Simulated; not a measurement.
# SbW3: the cost of one run

Program: an electronic-structure code. Level of theory: DFT PBE, scalar-relativistic, plane waves, PAW. These are calculated values, not measurements.

2 further runs of the same task are left out: 2 that didn't finish.

### 1 The structure to begin with

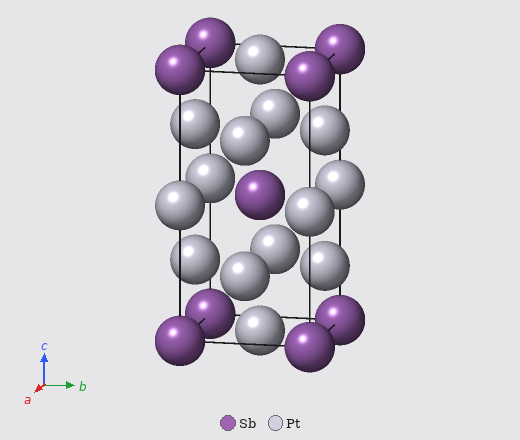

The starting structure, seen slightly off an axis (antimony purple, platinum light grey). Atoms on the faces are drawn again on the opposite ones. The cell drawn here is the conventional one.

As a file:

```cif
data_structure
_symmetry_space_group_name_H-M 'I4/mmm'
_symmetry_Int_Tables_number 139
_cell_length_a 4.0484
_cell_length_b 4.0484
_cell_length_c 8.4197
_cell_angle_alpha 90.000
_cell_angle_beta 90.000
_cell_angle_gamma 90.000
_cell_volume 137.99
loop_
_atom_site_label
_atom_site_type_symbol
_atom_site_symmetry_multiplicity
_atom_site_Wyckoff_symbol
_atom_site_fract_x
_atom_site_fract_y
_atom_site_fract_z
_atom_site_occupancy
Sb1 Sb 2 a 0.00000 0.00000 0.00000 1
Pt1 Pt 4 d 0.00000 0.50000 0.25000 1
Pt2 Pt 2 b 0.50000 0.50000 0.00000 1
```

The structure comes from the Materials Project (structure only).

### 2 Substitution of an element, cell strained: Pt → W, first probe

The change: W takes all sites of Pt, and lengths are scaled by 1.086 as a first guess of the size; strain xx, yy, zz, yz, xz, xy = -1.8, -1.8, -1.8, +0.0, +0.0, +0.0 %.

input.yaml reads:

```yaml
crystal:
  lattice:
    - [-2.1588923795, 2.1588923795, 4.4900079682]
    - [2.1588923795, -2.1588923795, 4.4900079682]
    - [2.1588923795, 2.1588923795, -4.4900079682]
  atoms:
    - { symbol: Sb, position: [0.0, 0.0, 0.0] }
    - { symbol: W, position: [0.75, 0.25, 0.5] }
    - { symbol: W, position: [0.25, 0.75, 0.5] }
    - { symbol: W, position: [0.5, 0.5, 0.0] }
basis:
  ecutwfc: 420
kpoints:
  mp_grid: { grid: [6, 6, 6] }
hamiltonian:
  xc: pbe
scf:
  occupations: { method: gaussian, width: 0.1 }
output:
  forces: true
  stress: true
  eigenvalues: true
```

Launch:

```bash
dft run input.yaml --threads 1 --pin off --max-ram 1331MiB --backend cpu --events-out ev --progress --plain --runs-dir out
```

Q: Estimate wall time and peak memory on 1 thread of an x86-64 CPU, shared host.

About 3.6 s, with a peak of 0.46 GiB.
